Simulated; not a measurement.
# TiAl: a test of stability by relaxation, part 2 of 4

Aim: for TiAl, break the symmetry and see whether a relaxation comes back.

DFT PBEsol, scalar-relativistic, plane waves, PAW. Earlier steps stand in the parts before.

### Step 5. Relaxation of the disturbed structure

Edit input.yaml of step 4 so:

```diff
@@ -20 +20,6 @@
   eigenvalues: true
+relax:
+  adjacent_minimum: "off"
+  f_tol: 0.01
+  max_steps: 80
+  cell: { stress_tol: 0.1 }
```

On the command line:

```bash
$ dft run input.yaml --threads 1 --pin off --max-ram 2560MiB --backend cpu --events-out ev --progress --plain --runs-dir out
```

What it wrote:

```text
Warning: RAYON_NUM_THREADS=1 ignored (pool sized by the plan → 1); use --threads N
[... 7 set-up lines as earlier in the session ...]
Crystal: 2 atoms, lattice volume = 31.642 Å³
Basis set: ecut = 420 eV, 621 PW (Γ), exchange–correlation on 40×40×54 points (8 copies of the dense FFT grid, shifted against one another)
Bands: 12, of which v1, the nominal top of the filled ones, is band 8 counted from 1 (7 counted from 0)
Symmetry: 1 space group operations
Space group: P1 (ITA 1), of the structure as read, at distance tolerance 3.2e-5 Å
k-points: 580 of 1152 (time reversal used)
[... 10 set-up lines as earlier in the session ...]
SCF iter   1: F=—  HF=-2998.934978 eV  |F-HF|=—  |Δ(HF+E_count)|=         —  Δρ=4.34e-3  dr2=4.30e-3  ethr=1.77e-3  ⟨swp⟩=5.0  Hψ=34791  notcnv=0
preconditioner: auto → none  [metal: Δε(μ)=0.000 eV  Ē_g=5.371 eV  σ=0.150 eV  W_gap=0.00  n_scr=6 (ndim 8)  ℏωp=17.5 eV  f_vac=0.000  D(μ)=1.99/eV (n_scr^D=22)  sad-step TF]
SCF iter   2: F=—  HF=-2998.933851 eV  |F-HF|=—  |Δ(HF+E_count)|=   1.13e-3  Δρ=2.18e-3  dr2=1.78e-3  ethr=2.87e-5  ⟨swp⟩=1.3  Hψ=12162  notcnv=0
SCF iter   3: F=—  HF=-2998.933429 eV  |F-HF|=—  |Δ(HF+E_count)|=   4.21e-4  Δρ=4.43e-4  dr2=5.12e-5  ethr=1.19e-5  ⟨swp⟩=2.1  Hψ=8756  notcnv=0
SCF iter   4: F=—  HF=-2998.933408 eV  |F-HF|=—  |Δ(HF+E_count)|=   2.15e-5  Δρ=1.46e-4  dr2=1.03e-5  ethr=3.42e-7  ⟨swp⟩=2.0  Hψ=9063  notcnv=0
SCF iter   5: F=—  HF=-2998.933405 eV  |F-HF|=—  |Δ(HF+E_count)|=   2.43e-6  Δρ=4.26e-5  dr2=8.52e-7  ethr=6.89e-8  ⟨swp⟩=2.0  Hψ=8928  notcnv=0
SCF iter   6: F=-2998.933405 eV  HF=-2998.933405 eV  |F-HF|=3.02e-9  |Δ(HF+E_count)|=   2.15e-7  Δρ=1.11e-5  dr2=1.70e-8  ethr=6.67e-10  ⟨swp⟩=2.9  Hψ=23995  notcnv=0
SCF 1 converged in 6 iterations: F = -2998.933405 eV  dr2 = 1.70e-8
relax step   1: F+E_penalty+E_count = -2998.93340509 eV  Δ(F+E_penalty+E_count) = +0.000e0 eV  max|allowed force component| = 4.242e-1 eV/Å  Δτ_max = 0.0000 Å  P = +2.433 GPa  Ω = 31.642 Å³  (6 SCF iters, dr2 threshold 1.00e-7 eV, accepted)
Crystal: 2 atoms, lattice volume = 31.224 Å³
Basis set: ecut = 420 eV, 609 PW (Γ), exchange–correlation on 40×40×54 points (8 copies of the dense FFT grid, shifted against one another)
Initial density: handed on by an earlier stage of this run
Initial wavefunctions: those handed on with the density
iter 1 solved again at ethr=1.67e-4 eV; its pass at ethr=3.10e-3 eV (dr2=2.51e-2 eV) is discarded
SCF iter   1: F=—  HF=-2999.213097 eV  |F-HF|=—  |Δ(HF+E_count)|=         —  Δρ=9.46e-3  dr2=2.52e-2  ethr=1.67e-4  ⟨swp⟩=1.0  Hψ=46872  notcnv=0
preconditioner: auto → none  [metal: Δε(μ)=0.003 eV  Ē_g=5.472 eV  σ=0.150 eV  W_gap=0.01  n_scr=6 (ndim 8)  ℏωp=17.6 eV  f_vac=0.000  D(μ)=1.72/eV (n_scr^D=18)]
SCF iter   2: F=—  HF=-2999.206389 eV  |F-HF|=—  |Δ(HF+E_count)|=   6.71e-3  Δρ=3.77e-3  dr2=2.57e-3  ethr=1.67e-4  ⟨swp⟩=2.3  Hψ=8615  notcnv=0
SCF iter   3: F=—  HF=-2999.206022 eV  |F-HF|=—  |Δ(HF+E_count)|=   3.67e-4  Δρ=1.37e-3  dr2=3.91e-4  ethr=1.71e-5  ⟨swp⟩=2.4  Hψ=9420  notcnv=0
SCF iter   4: F=—  HF=-2999.205959 eV  |F-HF|=—  |Δ(HF+E_count)|=   6.34e-5  Δρ=3.74e-4  dr2=1.25e-5  ethr=2.61e-6  ⟨swp⟩=2.2  Hψ=8650  notcnv=0
SCF iter   5: F=—  HF=-2999.205912 eV  |F-HF|=—  |Δ(HF+E_count)|=   4.70e-5  Δρ=4.44e-5  dr2=2.22e-7  ethr=8.35e-8  ⟨swp⟩=2.0  Hψ=8988  notcnv=0
SCF iter   6: F=-2999.205912 eV  HF=-2999.205912 eV  |F-HF|=1.67e-10  |Δ(HF+E_count)|=   4.32e-8  Δρ=9.13e-6  dr2=1.10e-8  ethr=1.33e-9  ⟨swp⟩=4.3  Hψ=24050  notcnv=0
SCF 2 converged in 6 iterations: F = -2999.205912 eV  dr2 = 1.10e-8
relax step   2: F+E_penalty+E_count = -2999.20591189 eV  Δ(F+E_penalty+E_count) = -2.725e-1 eV  max|allowed force component| = 7.666e-2 eV/Å  Δτ_max = 0.0483 Å  P = +1.491 GPa  Ω = 31.224 Å³  energy of the carried Pulay correction = +9.368e-5 eV  (6 SCF iters, dr2 threshold 2.00e-7 eV, accepted)
Crystal: 2 atoms, lattice volume = 30.869 Å³
Basis set: ecut = 420 eV, 617 PW (Γ), exchange–correlation on 40×40×54 points (8 copies of the dense FFT grid, shifted against one another)
iter 1 solved again at ethr=7.41e-5 eV; its pass at ethr=3.10e-3 eV (dr2=1.11e-2 eV) is discarded
SCF iter   1: F=—  HF=-2999.268100 eV  |F-HF|=—  |Δ(HF+E_count)|=         —  Δρ=6.26e-3  dr2=1.13e-2  ethr=7.41e-5  ⟨swp⟩=1.0  Hψ=46979  notcnv=0
preconditioner: auto → none  [metal: Δε(μ)=0.004 eV  Ē_g=5.525 eV  σ=0.150 eV  W_gap=0.01  n_scr=6 (ndim 8)  ℏωp=17.7 eV  f_vac=0.000  D(μ)=1.62/eV (n_scr^D=14)]
SCF iter   2: F=—  HF=-2999.264899 eV  |F-HF|=—  |Δ(HF+E_count)|=   3.20e-3  Δρ=2.21e-3  dr2=1.02e-3  ethr=7.41e-5  ⟨swp⟩=2.1  Hψ=9021  notcnv=0
SCF iter   3: F=—  HF=-2999.264742 eV  |F-HF|=—  |Δ(HF+E_count)|=   1.57e-4  Δρ=7.43e-4  dr2=1.37e-4  ethr=6.79e-6  ⟨swp⟩=2.4  Hψ=8947  notcnv=0
SCF iter   4: F=—  HF=-2999.264719 eV  |F-HF|=—  |Δ(HF+E_count)|=   2.38e-5  Δρ=2.24e-4  dr2=1.12e-5  ethr=9.12e-7  ⟨swp⟩=2.0  Hψ=8772  notcnv=0
SCF iter   5: F=—  HF=-2999.264717 eV  |F-HF|=—  |Δ(HF+E_count)|=   1.60e-6  Δρ=4.70e-5  dr2=2.44e-7  ethr=7.49e-8  ⟨swp⟩=2.3  Hψ=9101  notcnv=0
SCF iter   6: F=-2999.264717 eV  HF=-2999.264717 eV  |F-HF|=5.92e-10  |Δ(HF+E_count)|=   4.49e-8  Δρ=5.88e-6  dr2=4.20e-9  ethr=1.33e-9  ⟨swp⟩=4.2  Hψ=23271  notcnv=0
SCF 3 converged in 6 iterations: F = -2999.264717 eV  dr2 = 4.20e-9
relax step   3: F+E_penalty+E_count = -2999.26471711 eV  Δ(F+E_penalty+E_count) = -5.881e-2 eV  max|allowed force component| = 3.961e-2 eV/Å  Δτ_max = 0.0096 Å  P = +2.639 GPa  Ω = 30.869 Å³  energy of the carried Pulay correction = +1.744e-4 eV  (6 SCF iters, dr2 threshold 2.00e-7 eV, accepted)
Crystal: 2 atoms, lattice volume = 31.478 Å³
Basis set: ecut = 420 eV, 625 PW (Γ), exchange–correlation on 40×40×54 points (8 copies of the dense FFT grid, shifted against one another)
iter 1 solved again at ethr=4.13e-6 eV; its pass at ethr=3.10e-3 eV (dr2=6.19e-4 eV) is discarded
SCF iter   1: F=—  HF=-2999.274737 eV  |F-HF|=—  |Δ(HF+E_count)|=         —  Δρ=1.42e-3  dr2=5.18e-4  ethr=4.13e-6  ⟨swp⟩=2.0  Hψ=49723  notcnv=0
preconditioner: auto → none  [metal: Δε(μ)=0.024 eV  Ē_g=5.421 eV  σ=0.150 eV  W_gap=0.09  n_scr=6 (ndim 8)  ℏωp=17.5 eV  f_vac=0.000  D(μ)=1.67/eV (n_scr^D=14)]
SCF iter   2: F=—  HF=-2999.274605 eV  |F-HF|=—  |Δ(HF+E_count)|=   1.31e-4  Δρ=6.03e-4  dr2=6.40e-5  ethr=3.45e-6  ⟨swp⟩=1.7  Hψ=8439  notcnv=0
SCF iter   3: F=—  HF=-2999.274619 eV  |F-HF|=—  |Δ(HF+E_count)|=   1.39e-5  Δρ=1.71e-4  dr2=1.12e-5  ethr=4.26e-7  ⟨swp⟩=2.4  Hψ=8997  notcnv=0
SCF iter   4: F=—  HF=-2999.274617 eV  |F-HF|=—  |Δ(HF+E_count)|=   2.28e-6  Δρ=4.34e-5  dr2=8.39e-7  ethr=7.45e-8  ⟨swp⟩=2.0  Hψ=8910  notcnv=0
iter 5 did not close the SCF: its close was put off for the readings that it lacked (scf_convergence_deferred on its scf_iter line)
SCF iter   5: F=-2999.274617 eV  HF=-2999.274617 eV  |F-HF|=1.49e-9  |Δ(HF+E_count)|=   1.66e-7  Δρ=9.56e-6  dr2=1.28e-8  ethr=5.59e-9  ⟨swp⟩=2.0  Hψ=8652  notcnv=0
SCF iter   6: F=-2999.274617 eV  HF=-2999.274617 eV  |F-HF|=6.64e-11  |Δ(HF+E_count)|=   4.69e-9  Δρ=1.40e-6  dr2=2.60e-10  ethr=8.51e-11  ⟨swp⟩=1.9  Hψ=22413  notcnv=0
SCF 4 converged in 6 iterations: F = -2999.274617 eV  dr2 = 2.60e-10
relax step   4: F+E_penalty+E_count = -2999.27461695 eV  Δ(F+E_penalty+E_count) = -9.900e-3 eV  max|allowed force component| = 1.450e-2 eV/Å  Δτ_max = 0.0056 Å  P = +0.151 GPa  Ω = 31.478 Å³  energy of the carried Pulay correction = +3.654e-5 eV  (6 SCF iters, dr2 threshold 2.00e-7 eV, accepted)
Crystal: 2 atoms, lattice volume = 31.517 Å³
iter 1 solved again at ethr=4.04e-7 eV; its pass at ethr=3.10e-3 eV (dr2=6.07e-5 eV) is discarded
SCF iter   1: F=—  HF=-2999.275255 eV  |F-HF|=—  |Δ(HF+E_count)|=         —  Δρ=5.60e-4  dr2=6.31e-5  ethr=4.04e-7  ⟨swp⟩=2.6  Hψ=48692  notcnv=0
preconditioner: auto → none  [metal: Δε(μ)=0.020 eV  Ē_g=5.416 eV  σ=0.150 eV  W_gap=0.07  n_scr=6 (ndim 8)  ℏωp=17.5 eV  f_vac=0.000  D(μ)=1.67/eV (n_scr^D=14)]
SCF iter   2: F=—  HF=-2999.275276 eV  |F-HF|=—  |Δ(HF+E_count)|=   2.14e-5  Δρ=2.33e-4  dr2=8.06e-6  ethr=4.04e-7  ⟨swp⟩=2.0  Hψ=8936  notcnv=0
SCF iter   3: F=—  HF=-2999.275276 eV  |F-HF|=—  |Δ(HF+E_count)|=   9.92e-8  Δρ=6.21e-5  dr2=6.41e-7  ethr=5.37e-8  ⟨swp⟩=1.2  Hψ=7455  notcnv=0
iter 4 did not close the SCF: its close was put off for the readings that it lacked (scf_convergence_deferred on its scf_iter line)
SCF iter   4: F=-2999.275276 eV  HF=-2999.275276 eV  |F-HF|=8.44e-8  |Δ(HF+E_count)|=   5.39e-8  Δρ=1.38e-5  dr2=1.14e-7  ethr=4.28e-9  ⟨swp⟩=2.0  Hψ=8965  notcnv=0
iter 5 did not close the SCF: its close was put off for the readings that it lacked (scf_convergence_deferred on its scf_iter line)
SCF iter   5: F=-2999.275276 eV  HF=-2999.275276 eV  |F-HF|=1.12e-9  |Δ(HF+E_count)|=   2.77e-8  Δρ=4.27e-6  dr2=3.64e-9  ethr=7.57e-10  ⟨swp⟩=2.0  Hψ=8728  notcnv=0
SCF iter   6: F=-2999.275276 eV  HF=-2999.275276 eV  |F-HF|=8.64e-12  |Δ(HF+E_count)|=  2.82e-11  Δρ=5.70e-7  dr2=3.86e-11  ethr=2.42e-11  ⟨swp⟩=2.0  Hψ=20880  notcnv=0
SCF 5 converged in 6 iterations: F = -2999.275276 eV  dr2 = 3.86e-11
relax step   5: F+E_penalty+E_count = -2999.27527645 eV  Δ(F+E_penalty+E_count) = -6.595e-4 eV  max|allowed force component| = 5.173e-4 eV/Å  Δτ_max = 0.0019 Å  P = -0.004 GPa  Ω = 31.517 Å³  energy of the carried Pulay correction = +2.795e-5 eV  (6 SCF iters, dr2 threshold 2.00e-7 eV, accepted)
Initial wavefunctions: pseudopotential atomic-orbital guess (no wavefunctions were taken with the density)
iter 1 solved again at ethr=2.74e-8 eV; its pass at ethr=3.10e-3 eV (dr2=4.11e-6 eV) is discarded
SCF iter   1: F=—  HF=-2999.277727 eV  |F-HF|=—  |Δ(HF+E_count)|=         —  Δρ=3.53e-4  dr2=3.61e-6  ethr=2.74e-8  ⟨swp⟩=3.0  Hψ=54262  notcnv=0
preconditioner: auto → none  [metal: Δε(μ)=0.021 eV  Ē_g=5.415 eV  σ=0.150 eV  W_gap=0.08  n_scr=6 (ndim 8)  ℏωp=17.5 eV  f_vac=0.000  D(μ)=1.68/eV (n_scr^D=14)]
SCF iter   2: F=—  HF=-2999.277762 eV  |F-HF|=—  |Δ(HF+E_count)|=   3.48e-5  Δρ=1.72e-4  dr2=8.01e-7  ethr=2.41e-8  ⟨swp⟩=2.7  Hψ=11446  notcnv=0
SCF iter   3: F=—  HF=-2999.277763 eV  |F-HF|=—  |Δ(HF+E_count)|=   1.34e-6  Δρ=1.59e-5  dr2=2.07e-8  ethr=5.34e-9  ⟨swp⟩=2.6  Hψ=11354  notcnv=0
SCF iter   4: F=—  HF=-2999.277763 eV  |F-HF|=—  |Δ(HF+E_count)|=   9.71e-9  Δρ=2.69e-6  dr2=1.76e-9  ethr=1.38e-10  ⟨swp⟩=2.1  Hψ=10611  notcnv=0
iter 5 did not close the SCF: its close was put off for the readings that it lacked (scf_convergence_deferred on its scf_iter line)
SCF iter   5: F=-2999.277763 eV  HF=-2999.277763 eV  |F-HF|=5.91e-12  |Δ(HF+E_count)|=  2.86e-11  Δρ=7.01e-7  dr2=7.60e-11  ethr=1.18e-11  ⟨swp⟩=2.4  Hψ=8957  notcnv=0
SCF iter   6: F=-2999.277763 eV  HF=-2999.277763 eV  |F-HF|=0.00e0  |Δ(HF+E_count)|=  2.23e-11  Δρ=1.05e-7  dr2=2.68e-12  ethr=1.00e-12  ⟨swp⟩=2.5  Hψ=21176  notcnv=0
SCF 6 converged in 6 iterations: F = -2999.277763 eV  dr2 = 2.68e-12
relax step   6: F+E_penalty+E_count = -2999.27776289 eV  Δ(F+E_penalty+E_count) = -2.486e-3 eV  max|allowed force component| = 5.189e-4 eV/Å  Δτ_max = 0.0000 Å  P = +0.148 GPa  Ω = 31.517 Å³  stress off target by 3.93e-1 GPa  SCF on the basis re-selected at this cell (its energy is not comparable with the rows above)  (6 SCF iters)
basis re-selected at this cell: Δ(F+E_penalty+E_count) = -2.486e-3 eV, ΔP = +0.152 GPa vs the last step (what re-selecting the basis moved, of the pressure what is left beyond the Pulay correction that the steps carried, after the strain that the cell walked since its last selection, with what the two solves' SCF thresholds leave and, on support functions, any second-order correction that the steps lacked; it is no measure of the basis error at this ecutwfc). This SCF's stress stands 3.93e-1 GPa from its target on what of the cell is left free (relax.cell.stress_tol is 1.00e-1 GPa) and its largest allowed force component is 5.19e-4 eV/Å (relax.f_tol is 1.00e-2 eV/Å): not within both, so this SCF does not close the relaxation
Crystal: 2 atoms, lattice volume = 31.554 Å³
iter 1 solved again at ethr=2.57e-8 eV; its pass at ethr=3.10e-3 eV (dr2=3.85e-6 eV) is discarded
SCF iter   1: F=—  HF=-2999.277795 eV  |F-HF|=—  |Δ(HF+E_count)|=         —  Δρ=1.54e-4  dr2=4.23e-6  ethr=2.57e-8  ⟨swp⟩=2.2  Hψ=43238  notcnv=0
preconditioner: auto → none  [metal: Δε(μ)=0.044 eV  Ē_g=5.410 eV  σ=0.150 eV  W_gap=0.17  n_scr=6 (ndim 8)  ℏωp=17.5 eV  f_vac=0.000  D(μ)=1.68/eV (n_scr^D=14)]
SCF iter   2: F=—  HF=-2999.277830 eV  |F-HF|=—  |Δ(HF+E_count)|=   3.42e-5  Δρ=7.02e-5  dr2=6.88e-7  ethr=2.57e-8  ⟨swp⟩=1.0  Hψ=6975  notcnv=0
iter 3 did not close the SCF: its close was put off for the readings that it lacked (scf_convergence_deferred on its scf_iter line)
SCF iter   3: F=-2999.277830 eV  HF=-2999.277830 eV  |F-HF|=2.53e-8  |Δ(HF+E_count)|=   7.50e-8  Δρ=1.02e-5  dr2=3.92e-8  ethr=4.59e-9  ⟨swp⟩=1.0  Hψ=7005  notcnv=0
iter 4 did not close the SCF: its close was put off for the readings that it lacked (scf_convergence_deferred on its scf_iter line)
SCF iter   4: F=-2999.277830 eV  HF=-2999.277830 eV  |F-HF|=8.15e-9  |Δ(HF+E_count)|=   6.28e-9  Δρ=3.77e-6  dr2=1.03e-8  ethr=2.61e-10  ⟨swp⟩=2.0  Hψ=9482  notcnv=0
iter 5 did not close the SCF: its close was put off for the readings that it lacked (scf_convergence_deferred on its scf_iter line)
SCF iter   5: F=-2999.277830 eV  HF=-2999.277830 eV  |F-HF|=1.54e-10  |Δ(HF+E_count)|=   2.86e-9  Δρ=8.20e-7  dr2=2.53e-10  ethr=6.87e-11  ⟨swp⟩=2.2  Hψ=8954  notcnv=0
SCF iter   6: F=-2999.277830 eV  HF=-2999.277830 eV  |F-HF|=3.64e-12  |Δ(HF+E_count)|=  5.64e-11  Δρ=1.31e-7  dr2=4.12e-12  ethr=1.69e-12  ⟨swp⟩=1.0  Hψ=17860  notcnv=0
SCF 7 converged in 6 iterations: F = -2999.277830 eV  dr2 = 4.12e-12
relax step   7: F+E_penalty+E_count = -2999.27782962 eV  Δ(F+E_penalty+E_count) = -6.673e-5 eV  max|allowed force component| = 3.497e-5 eV/Å  Δτ_max = 0.0001 Å  P = +0.004 GPa  Ω = 31.554 Å³  energy of the carried Pulay correction = -8.724e-6 eV  (6 SCF iters, dr2 threshold 2.00e-7 eV, accepted)
iter 1 solved again at ethr=2.85e-9 eV; its pass at ethr=3.10e-3 eV (dr2=4.27e-7 eV) is discarded
SCF iter   1: F=—  HF=-2999.277803 eV  |F-HF|=—  |Δ(HF+E_count)|=         —  Δρ=4.72e-5  dr2=1.56e-8  ethr=2.85e-9  ⟨swp⟩=3.1  Hψ=56252  notcnv=0
preconditioner: auto → none  [metal: Δε(μ)=0.045 eV  Ē_g=5.410 eV  σ=0.150 eV  W_gap=0.17  n_scr=6 (ndim 8)  ℏωp=17.5 eV  f_vac=0.000  D(μ)=1.68/eV (n_scr^D=14)]
SCF iter   2: F=—  HF=-2999.277838 eV  |F-HF|=—  |Δ(HF+E_count)|=   3.46e-5  Δρ=2.36e-5  dr2=4.14e-9  ethr=1.04e-10  ⟨swp⟩=2.1  Hψ=10044  notcnv=0
SCF iter   3: F=—  HF=-2999.277838 eV  |F-HF|=—  |Δ(HF+E_count)|=   1.17e-7  Δρ=3.29e-6  dr2=7.43e-10  ethr=2.76e-11  ⟨swp⟩=2.1  Hψ=8393  notcnv=0
iter 4 did not close the SCF: its close was put off for the readings that it lacked (scf_convergence_deferred on its scf_iter line)
SCF iter   4: F=-2999.277838 eV  HF=-2999.277838 eV  |F-HF|=3.00e-11  |Δ(HF+E_count)|=   2.32e-9  Δρ=2.95e-7  dr2=3.60e-11  ethr=4.95e-12  ⟨swp⟩=2.3  Hψ=8761  notcnv=0
iter 5 did not close the SCF: its close was put off for the readings that it lacked (scf_convergence_deferred on its scf_iter line)
SCF iter   5: F=-2999.277838 eV  HF=-2999.277838 eV  |F-HF|=1.82e-12  |Δ(HF+E_count)|=  1.05e-11  Δρ=1.16e-7  dr2=4.73e-12  ethr=1.00e-12  ⟨swp⟩=1.0  Hψ=6960  notcnv=0
iter 6 did not close the SCF: its close was put off for the readings that it lacked (scf_convergence_deferred on its scf_iter line)
SCF iter   6: F=-2999.277838 eV  HF=-2999.277838 eV  |F-HF|=4.55e-13  |Δ(HF+E_count)|=  4.55e-13  Δρ=5.57e-8  dr2=8.87e-13  ethr=1.00e-12  ⟨swp⟩=1.0  Hψ=6960  notcnv=0
iter 7 did not close the SCF: its close was put off for the readings that it lacked (scf_convergence_deferred on its scf_iter line)
SCF iter   7: F=-2999.277838 eV  HF=-2999.277838 eV  |F-HF|=1.36e-12  |Δ(HF+E_count)|=  9.09e-13  Δρ=5.40e-9  dr2=2.55e-14  ethr=1.00e-12  ⟨swp⟩=1.0  Hψ=6960  notcnv=0
SCF iter   8: F=-2999.277838 eV  HF=-2999.277838 eV  |F-HF|=0.00e0  |Δ(HF+E_count)|=  9.09e-13  Δρ=1.82e-9  dr2=1.69e-15  ethr=1.00e-12  ⟨swp⟩=1.0  Hψ=16240  notcnv=0
SCF 8 converged in 8 iterations: F = -2999.277838 eV  dr2 = 1.69e-15
relax step   8: F+E_penalty+E_count = -2999.27783774 eV  Δ(F+E_penalty+E_count) = -8.119e-6 eV  max|allowed force component| = 3.790e-5 eV/Å  Δτ_max = 0.0000 Å  P = +0.005 GPa  Ω = 31.554 Å³  stress off target by 1.31e-2 GPa  SCF on the basis re-selected at this cell (its energy is not comparable with the rows above)  (8 SCF iters)
basis re-selected at this cell: Δ(F+E_penalty+E_count) = -8.119e-6 eV, ΔP = +0.001 GPa vs the last step (what re-selecting the basis moved, of the pressure what is left beyond the Pulay correction that the steps carried, after the strain that the cell walked since its last selection, with what the two solves' SCF thresholds leave and, on support functions, any second-order correction that the steps lacked; it is no measure of the basis error at this ecutwfc). This SCF's stress stands 1.31e-2 GPa from its target on what of the cell is left free (relax.cell.stress_tol is 1.00e-1 GPa) and its largest allowed force component is 3.79e-5 eV/Å (relax.f_tol is 1.00e-2 eV/Å): within both
SCF converged after 8 iterations
Free energy (F): -2999.277838 eV
Harris-Foulkes:  -2999.277838 eV  (|F-HF|=0.00e0)
Internal energy: -2999.258953 eV  (E = F + TS)
E sigma→0 (E₀):  -2999.268395 eV
Entropy (-TS):   -0.018885 eV (-9.442 meV/atom)
Fermi energy:    11.235443 eV
--- Per-component energies (eV) ---
  E_band       = -159.323883
  E_kinetic    = 297.380706
  E_local      = -1063.589678  (includes V_loc(G=0)·N_el)
  E_nonlocal   = 20.560284
  E_hartree    = 456.555997
  E_xc         = -136.990495
  E_vxc        = -151.817772  (∫ρ·V_xc dr)
  E_paw        = -1477.921496  (= ΣΔE_a)
  E_vpaw       = -174.969532  (= ΣTr[D̂ρ^β])
  E_aug_tail   = 0.000117  (compensation charges beyond the density's cutoff)
  E_ewald      = -1095.412911
  E_core_change = 0.158523  (= ΣΔE_core)
  E_smearing   = -0.018885  (= −TS)
  E_closure    = 0.000000  (closes the sum)
  Σ components = -2999.277838   (vs F -2999.277838, Δ=0.00e0)
--- Forces (eV/Å), atoms counted from 1 ---
  atom   1  Ti    -0.00001529     0.00001137     0.00003791
  atom   2  Al     0.00001529    -0.00001137    -0.00003790
  max |Σ_I F_I| component: 2.70e-9 eV/Å
--- Stress (GPa, compression-positive) ---
        0.002310      -0.010966      -0.000123
       -0.010966       0.001931      -0.000034
       -0.000123      -0.000034       0.010578
  P = ⅓ Tr σ = 0.0049 GPa (0.049 kbar)
--- Band table (eV; the first three rows and the last of 580) ---
  k-point 0: bands = ["-45.0675", "-21.5732", "-21.1158", "-21.1157", "2.1024", "9.3098", "10.3613", "10.9445", "13.4720", "13.4729", "14.6350", "17.6516"]
  k-point 1: bands = ["-45.0673", "-21.5762", "-21.1157", "-21.1156", "2.2499", "8.7233", "10.3862", "11.2086", "13.4123", "13.4132", "14.6372", "18.1127"]
  k-point 2: bands = ["-45.0671", "-21.5834", "-21.1155", "-21.1154", "2.6697", "7.5908", "10.4478", "11.5660", "13.2768", "13.2778", "14.6423", "19.2080"]
  k-point 579: bands = ["-44.9375", "-21.5641", "-21.5639", "-21.4612", "8.6196", "8.9198", "8.9222", "13.1826", "13.4448", "13.9551", "15.5077", "15.5123"]
--- Relaxed structure (6 steps of the walk, 6 accepted, 2 SCFs on fresh bases) ---
  F+E_penalty+E_count = -2999.27783774 eV   max|allowed force component| = 3.790e-5 eV/Å   (the final SCF, on the basis selected at the relaxed cell)
  cell:  # Å, volume = 31.5540 Å³
    - [2.7988030997583735, 0.0003678827434117791, 0.00020158439945223983]
    - [0.0003533101578963773, 2.7988101807134695, -0.00031611217618568443]
    - [-0.0002860626226720009, 0.00045614725842066384, 4.028175353423305]
  atoms:
    - { symbol: Ti, position: [5.785612192226402e-7, -4.2996924942297083e-7, -7.522922242317e-7] }
    - { symbol: Al, position: [0.4999994214387807, 0.5000004299692494, 0.5000007522922242] }
```

It took 3.1 min on 1 thread of Intel Xeon Platinum 8259CL at 2.50GHz (Skylake/Cascade Lake), shared host; peak memory 0.65 GiB.

The steps of the relaxation:

| step | energy from step 1 (eV/cell) | largest force component (eV/Å) | pressure (GPa) | volume (Å³) |
| --- | --- | --- | --- | --- |
| 1 | 0.0000 | 0.4242 | 2.43 | 31.64 |
| 2 | -0.2725 | 0.0767 | 1.49 | 31.22 |
| 3 | -0.3313 | 0.0396 | 2.64 | 30.87 |
| 4 | -0.3412 | 0.0145 | 0.15 | 31.48 |
| 5 | -0.3419 | 0.0005 | 0.00 | 31.52 |
| 6 | -0.3444 | 0.0005 | 0.15 | 31.52 |
| 7 | -0.3444 | 0.0000 | 0.00 | 31.55 |
| 8 | -0.3444 | 0.0000 | 0.00 | 31.55 |

Step 1 is the start. Steps 6, 8 each repeat the geometry before them on a plane-wave basis chosen anew, so the energy can jump there without any move.

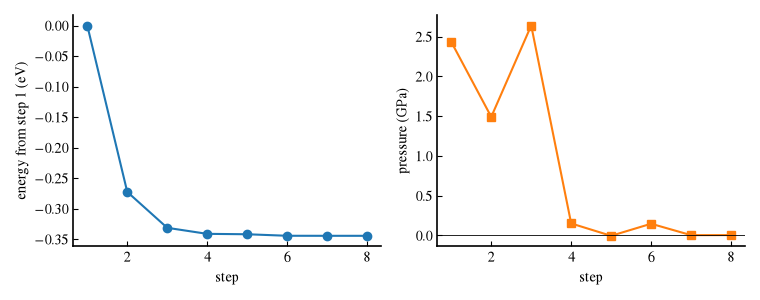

Energy and pressure along the relaxation.

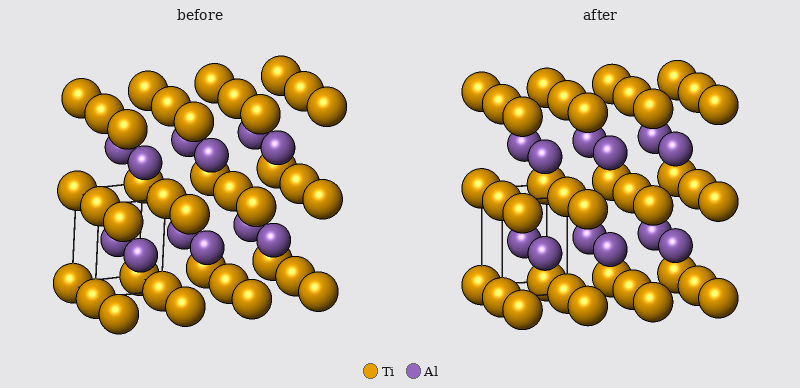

Before and after, at one scale.

|  | before | after | change |
| --- | --- | --- | --- |
| a (Å) | 2.948 | 2.799 | -5.1 % |
| b (Å) | 2.838 | 2.799 | -1.4 % |
| c (Å) | 3.822 | 4.028 | +5.4 % |
| α (°) | 83.35 | 90.00 | +8.0 % |
| β (°) | 94.26 | 90.00 | -4.5 % |
| γ (°) | 87.75 | 89.99 | +2.6 % |
| volume (Å³/atom) | 15.82 | 15.78 | -0.3 % |
| shortest distance (Å) | 2.551 | 2.799 | +9.7 % |
| space group (0.01 Å) | P1 | P4/mmm | changed |

(Part 2 of 4 ends here.)
